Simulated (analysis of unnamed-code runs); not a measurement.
# Charge states of O_i in Al₂O₃

An O interstitial, placed in a void with 5 neighbours (O_i) in Al₂O₃ (R3̄c), in a supercell of 80 atoms, by PBEsol in Quantum ESPRESSO. Zero on the horizontal axis is the valence edge.

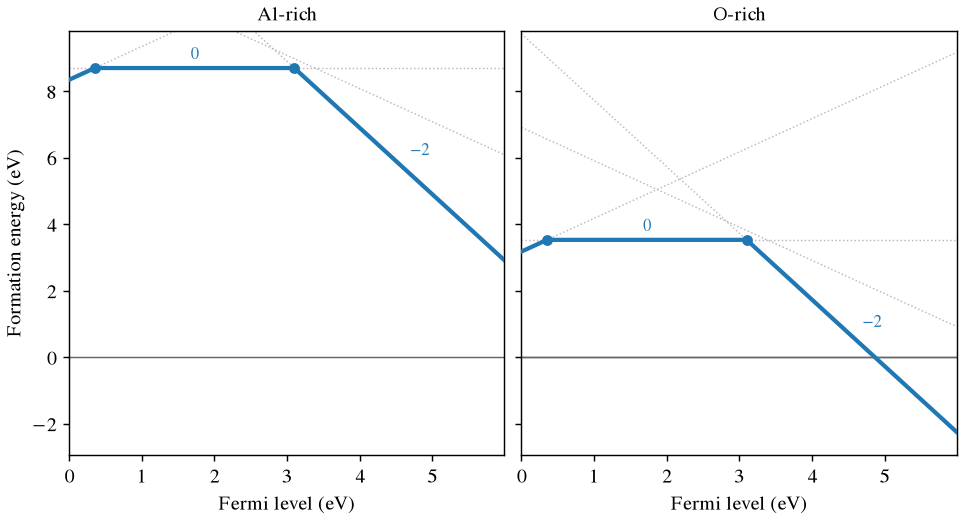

As the Fermi level rises through the gap, the lowest state goes +1 → 0 → −2. The transition levels are ε(+1/0) = 0.35 eV and ε(0/−2) = 3.10 eV above the valence edge. −1 is never the lowest state: the defect goes from 0 straight to −2, which is called negative-U behaviour. Going from Al-rich to O-rich conditions lowers all formation energies by 5.17 eV and leaves the transition levels where they are. Dotted lines continue the other charge states. Under O-rich conditions the energy falls below zero for some positions of the Fermi level, where the crystal would take up the defect by itself. Each limit is set by that element alone; where another compound of these elements is stable, the true range is narrower. Charge states from +1 to −2 were run. Only this site was run; in some charge states another one may be lower. Charged states carry corrections for the periodic images and the potential's zero, of up to 0.45 eV. The gap of 5.99 eV is that of PBEsol, which is as a rule too small; with a hybrid functional levels can move by an eV or more too.

Values given without a source come from calculations.

Measured cost of this study's runs, whether or not they are used above (Quantum ESPRESSO's pw.x and pp.x, relaxation of atoms and post-processing, Al32O49, 81 atoms), all on 4 MPI ranks of Arm Neoverse V1, shared host:

| level | charge | cutoff | wall time |
| --- | --- | --- | --- |
| PBEsol | -2 | 367.4 eV | 31 min |
| PBEsol | 0 | 367.4 eV | 17 min |
| PBEsol, spin-polarised | -1 | 367.4 eV | 24 min |
| PBEsol, spin-polarised | +1 | 367.4 eV | 21 min |
| PBEsol | -2 | 544.2 eV | 3.7 min |
| PBEsol | 0 | 544.2 eV | 4.8 min |
| PBEsol, spin-polarised | -1 | 544.2 eV | 12 min |
| PBEsol, spin-polarised | +1 | 544.2 eV | 11 min |
